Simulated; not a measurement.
## SiC (Moissanite): band gap by G0W0 on PBE

Aim: the quasiparticle gap of SiC (Moissanite), starting from PBE.

Program: an electronic-structure code. Level of theory: PBE, then G0W0 on it, plane waves, PAW. Results are calculated unless marked as measured.

**The experiments to reproduce.**

- Gap 3 eV: optical absorption onset, approximate; UV-Vis-NIR transmission; bulk crystal (400 micron semi-insulating 6H-SiC wafer) (“Effects of energetic ion irradiation on WSe2/SiC heterostructures”, 2017, pmc:5482891).

- Gap 3.03 eV: indirect gap, experimental literature value; quoted from earlier experiment; bulk crystal (quoted in “Charge spill-out and work function of few-layer graphene on SiC(0001)”, 2018, arxiv:1806.04908).

- Gap 3.02 eV: band gap at cryogenic temperature; bulk crystal (literature value) (quoted in “Silicon carbide diodes for neutron detection”, 2020, arxiv:2009.14696).

**1. The structure**

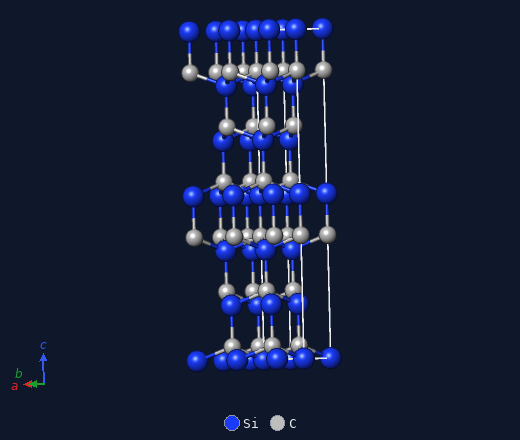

Start, viewed from a free direction; silicon blue, carbon light grey. 2×2×1 cells are drawn. Bonds to atoms that aren't drawn are left out. Some periodic images of atoms are drawn too.

The cell and positions come from the Crystallography Open Database and are kept as given unless a step says otherwise. The default PAW set here is soft_2. Its files were made with PBE.

**2. Bands along the symmetry lines**

Levels along a band path and on the mesh show where this functional puts the band edges.

This step: DFT, PBE, plane waves, PAW.

input.yaml

```yaml
crystal:
  lattice:
    - [3.081, 0.0, 0.0]
    - [-1.5405, 2.6682242691, 0.0]
    - [0.0, 0.0, 15.1248]
  atoms:
    - { symbol: Si, position: [0.0, 0.0, 0.0] }
    - { symbol: Si, position: [0.0, 0.0, 0.5] }
    - { symbol: Si, position: [0.3333333333, 0.6666666667, 0.1664] }
    - { symbol: Si, position: [0.6666666667, 0.3333333333, 0.6664] }
    - { symbol: Si, position: [0.6666666667, 0.3333333333, 0.3329] }
    - { symbol: Si, position: [0.3333333333, 0.6666666667, 0.8329] }
    - { symbol: C, position: [0.3333333333, 0.6666666667, 0.0412] }
    - { symbol: C, position: [0.6666666667, 0.3333333333, 0.5412] }
    - { symbol: C, position: [0.6666666667, 0.3333333333, 0.208] }
    - { symbol: C, position: [0.3333333333, 0.6666666667, 0.708] }
    - { symbol: C, position: [0.0, 0.0, 0.3746] }
    - { symbol: C, position: [0.0, 0.0, 0.8746] }
kpoints:
  mp_grid: { grid: [12, 12, 2] }
  band_path:
    path:
      - [[0.0, 0.0, 0.0], [0.5, 0.0, 0.0], [0.33333333, 0.33333333, 0.0], [0.0, 0.0, 0.0], [0.0, 0.0, 0.5], [0.5, 0.0, 0.5], [0.33333333, 0.33333333, 0.5], [0.0, 0.0, 0.5]]
      - [[0.5, 0.0, 0.5], [0.5, 0.0, 0.0]]
      - [[0.33333333, 0.33333333, 0.5], [0.33333333, 0.33333333, 0.0]]
    npoints: 10
hamiltonian:
  xc: pbe
scf:
  occupations: { method: fermi_dirac, width: 0.02 }
  n_extra_bands: 8
output:
  eigenvalues: true
  write_density: true
  write_potential: true
  elf: true
  volumetric_format: npy
```

Started as:

```sh
$ dft run input.yaml --threads 4 --pin off --max-ram 138240MiB --backend cuda --events-out ev --progress --plain --runs-dir out --devices 1 --max-vram 26GiB
```

Numbers of over 12 decimals in the logs are rounded to 6 here.

Output:

```text
scf.n_extra_bands = 8 over 24 filled bands (N_el = 48.0): the run solves 32 bands
GPUs: using 1 of 1 available (devices: 1).
Engine: dft, x86_64-unknown-linux-gnu
Pseudopotentials: kind: paw
Pseudopotential: Si, paw, valence charge 4, recommended cutoff 420 eV (normal), Si.paw
Pseudopotential: C, paw, valence charge 4, recommended cutoff 420 eV (normal), C.paw
Functional definition: PBE
  parameter kappa = 0.804
  parameter beta = 0.066725
  exchange = pbe_x(kappa = kappa, mu = beta*pi^2/3)
  correlation = pbe_c(beta = beta)
device memory: the entry about to start is reckoned to put 3.2 GiB on a device that reports 44.6 GiB free (of which the cap on the GPU budget leaves the run 26.0 GiB)
GPU FFT provider: cuFFT
GPU libraries: cuBLAS 13.8.2, cuFFT 12.4.0, cuSOLVER 12.3.4
Crystal: 12 atoms, lattice volume = 124.338 Å³
Basis set: ecut = 420 eV, 2415 PW (Γ)
Bands: 32, of which v1, the nominal top of the filled ones, is band 24 counted from 1 (23 counted from 0)
Symmetry: 12 space group operations
Space group: P63mc (ITA 186), of the structure as read, at distance tolerance 5.0e-5 Å
k-points: 38 of 288
Non-local potential: Si, projectors of the file, l = 0: 2, l = 1: 2, l = 2: 2
Non-local potential: C, projectors of the file, l = 0: 2, l = 1: 2, l = 2: 1
PAW form: soft (Blöchl's): semilocal exchange-correlation on the pseudo side does not see the compensation charge
PAW one-centre angular grid: Si, 110 points (default); XC on 64 Gauss nodes
PAW one-centre angular grid: C, 110 points (default); XC on 64 Gauss nodes
Initial density: superposition of atomic densities (neutral atoms: chi_scale 0, normalization atom), corrected by the library's trained network
Initial wavefunctions: pseudopotential atomic-orbital guess
GPU buffer pool allocated for 62208 grid points (all kernels)
GPU transforms: local potential and band sums: pruned to the plane-wave sphere, on 24×24×108
Functional: x = pbe(κ = 0.804, μ = 0.219515), c = pbe(β = 0.066725)
SCF iter   1: F=—  HF=-5322.953446 eV  |F-HF|=—  |Δ(HF+E_count)|=         —  Δρ=2.66e-3  dr2=9.33e-3  ethr=1.77e-3  ⟨swp⟩=8.1  Hψ=6606  notcnv=0
preconditioner: auto → none  [insulator: Δε(μ)=1.988 eV  Ē_g=11.112 eV  σ=0.020 eV  W_gap=1.00  n_scr=10 (ndim 8)  ℏωp=23.1 eV  f_vac=0.000  D(μ)=0.00/eV (n_scr^D=0)  ε∞_Penn≈5.3]
SCF iter   2: F=—  HF=-5322.952920 eV  |F-HF|=—  |Δ(HF+E_count)|=   5.26e-4  Δρ=7.48e-4  dr2=2.89e-4  ethr=1.94e-5  ⟨swp⟩=2.2  Hψ=2418  notcnv=0  defer=114
SCF iter   3: F=—  HF=-5322.953163 eV  |F-HF|=—  |Δ(HF+E_count)|=   2.43e-4  Δρ=3.38e-4  dr2=5.60e-5  ethr=6.03e-7  ⟨swp⟩=2.7  Hψ=2086  notcnv=0  defer=114
SCF iter   4: F=—  HF=-5322.953268 eV  |F-HF|=—  |Δ(HF+E_count)|=   1.05e-4  Δρ=6.32e-5  dr2=1.48e-5  ethr=1.17e-7  ⟨swp⟩=2.0  Hψ=1990  notcnv=0  defer=114
SCF iter   5: F=—  HF=-5322.953266 eV  |F-HF|=—  |Δ(HF+E_count)|=   1.20e-6  Δρ=1.89e-5  dr2=2.66e-7  ethr=3.08e-8  ⟨swp⟩=2.0  Hψ=1718  notcnv=0  defer=114
SCF iter   6: F=-5322.953267 eV  HF=-5322.953267 eV  |F-HF|=7.33e-9  |Δ(HF+E_count)|=   5.42e-7  Δρ=3.20e-6  dr2=8.32e-9  ethr=2.08e-10  ⟨swp⟩=8.4  Hψ=3894  notcnv=0
SCF 1 converged in 6 iterations: F = -5322.953267 eV  dr2 = 8.32e-9
  greatest PAW one-centre occupation: 0.645 electrons in one spin orbital (limit 2), on the C atom at site 7 (counted from 0), in its partial waves of l = 0
device memory: the entry about to start is reckoned to put 4.8 GiB on a device that reports 44.6 GiB free (of which the cap on the GPU budget leaves the run 26.0 GiB)
NSCF: frozen V_eff on 93 k-points, pencils in batches of 32, up to order 144
SCF converged after 6 iterations
Free energy (F): -5322.953267 eV
Harris-Foulkes:  -5322.953267 eV  (|F-HF|=7.33e-9)
Internal energy: -5322.953267 eV  (E = F + TS)
E sigma→0 (E₀):  -5322.953267 eV
Fermi energy:    10.514015 eV
--- Per-component energies (eV) ---
  E_band       = 171.398702
  E_kinetic    = 813.843116
  E_local      = -628.573019  (includes V_loc(G=0)·N_el)
  E_nonlocal   = 310.934011
  E_hartree    = 193.242765
  E_xc         = -632.905069
  E_vxc        = -656.074354  (∫ρ·V_xc dr)
  E_paw        = -3672.478255  (= ΣΔE_a)
  E_vpaw       = -55.216329  (= ΣTr[D̂ρ^β])
  E_aug_tail   = 0.000069  (compensation charges beyond the density's cutoff)
  E_ewald      = -1707.016885
  E_smearing   = -0.000000  (= −TS)
  E_closure    = -0.000000  (closes the sum)
  Σ components = -5322.953267   (vs F -5322.953267, Δ=0.00e0)
--- Band table (eV; the first three rows and the last of 38) ---
  k-point 0: bands = [... 20 lower, 9.2219, 9.4738, 9.5089, 9.5089, 14.6730, 14.8441, 15.2447, 15.7540, ... 4 higher]
  k-point 1: bands = [... 20 lower, 9.4142, 9.4142, 9.4142, 9.4142, 14.7400, 14.7400, 15.4779, 15.4779, ... 4 higher]
  k-point 2: bands = [... 20 lower, 9.0633, 9.1134, 9.3967, 9.4601, 14.9797, 15.1747, 15.4120, 15.8754, ... 4 higher]
  k-point 37: bands = [... 20 lower, 6.8856, 6.8856, 7.2487, 7.2487, 13.1844, 13.1844, 13.8231, 13.8231, ... 4 higher]
```

Wall time 3.5 s (1 × NVIDIA H100 80GB HBM3 (shared by 3 runs) with 4 threads of AMD EPYC 7R13 (Zen 3), shared host); peak memory 0.97 GiB.

This step gave:

```yaml
filled_bands: 24
gap: 2.011 eV
valence_top_at: Γ
conduction_bottom_at: k = (0.500, 0.000, 0.200)
least_direct_gap: 3.120 eV
```

Over mesh and path the gap is 2.011 eV, from k = Γ to k = (0.500, 0.000, 0.200). The least direct gap found is 3.120 eV, at k = (0.500, 0.000, 0.000). On the 12×12×2 mesh alone the same run gives 2.016 eV, so that mesh misses an edge of PBE: 2.016 − 2.011 = +0.005 eV.

Electronic bands along the path, in eV, zero at the top of the highest nominally filled band:

```
    point  band 21  band 22  band 23  band 24  band 25  band 26  band 27  band 28
        Γ    -0.29    -0.04     0.00     0.00     5.16     5.34     5.74     6.25
        M    -1.84    -1.76    -1.66    -1.10     2.02     2.21     3.23     3.89
        K    -3.13    -2.20    -2.07    -2.07     3.49     3.49     3.74     5.04
        Γ    -0.29    -0.04     0.00     0.00     5.16     5.34     5.74     6.25
        A    -0.09    -0.09    -0.09    -0.09     5.23     5.23     5.97     5.97
        L    -1.71    -1.71    -1.31    -1.31     2.06     2.06     3.44     3.44
        H    -2.62    -2.62    -2.26    -2.26     3.68     3.68     4.31     4.31
        A    -0.09    -0.09    -0.09    -0.09     5.23     5.23     5.97     5.97
jump to L    -1.71    -1.71    -1.31    -1.31     2.06     2.06     3.44     3.44
        M    -1.84    -1.76    -1.66    -1.10     2.02     2.21     3.23     3.89
jump to H    -2.62    -2.62    -2.26    -2.26     3.68     3.68     4.31     4.31
        K    -3.13    -2.20    -2.07    -2.07     3.49     3.49     3.74     5.04
```

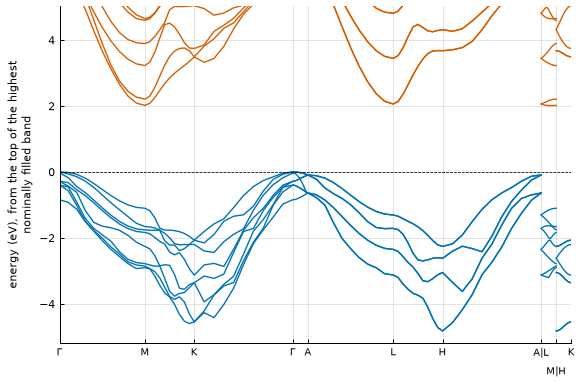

Electronic bands along the path; lines of filled and empty bands in two colours.

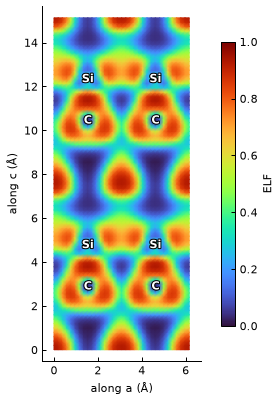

ELF in the ac plane at fractional y = 0.000, with atoms of Si and C within 0.2 Å of it. It is the smooth field of the valence electrons, not physical close to the nuclei. The map starts off the cell's origin, so that atoms lie inside it.

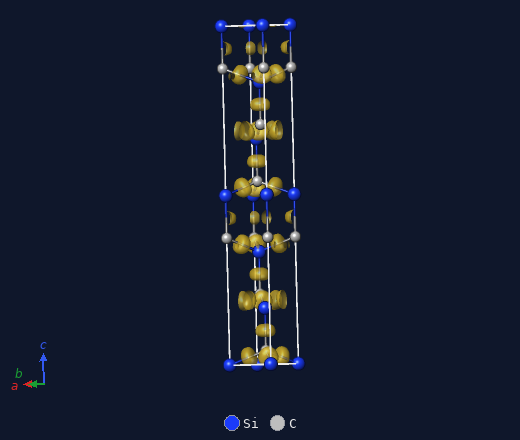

Surface of ELF = 0.85. Bonds to atoms that aren't drawn are left out.

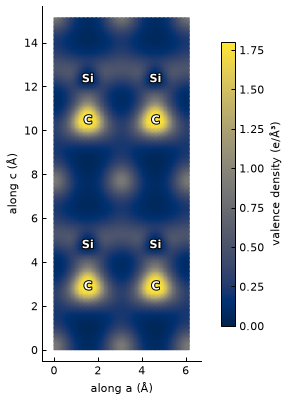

Valence density in the ac plane at fractional y = 0.000, with atoms of Si and C within 0.2 Å of it. It is the smooth field of the valence electrons, not physical close to the nuclei. The map starts off the cell's origin, so that atoms lie inside it.

[end of part 1 of 2]

[Paths, hosts, dates, memory and timing lines, banners, echoed tables and standing remarks are left out of the program output.]

[Logs are printed without paths, hosts, clocks, repeated set-up lines and the standing remarks that a program may print on its own settings, such as how far it seeks lower states.]

[Runs of the session that timed out or met a known fault of the program may be left out.]

[Cells called generated may have been cut or substituted from an entry of the Crystallography Open Database or the Materials Project.]

[Hosts, paths, dates, database ids (printed as entryN), source tags and the programs' standing remarks are cut or masked in the printed files.]

[Where an RPA ε∞ is given, it is that of the G0W0 mesh and is not shown converged in it. Names of k-points follow the symmetry that the program found, which can be lower than the space group named. Band edges on a path are those of the sampled points; other points can move an edge, and change direct to indirect where valleys lie close.]

[Hybrid gaps are those of their k-mesh and are not shown converged in it.]
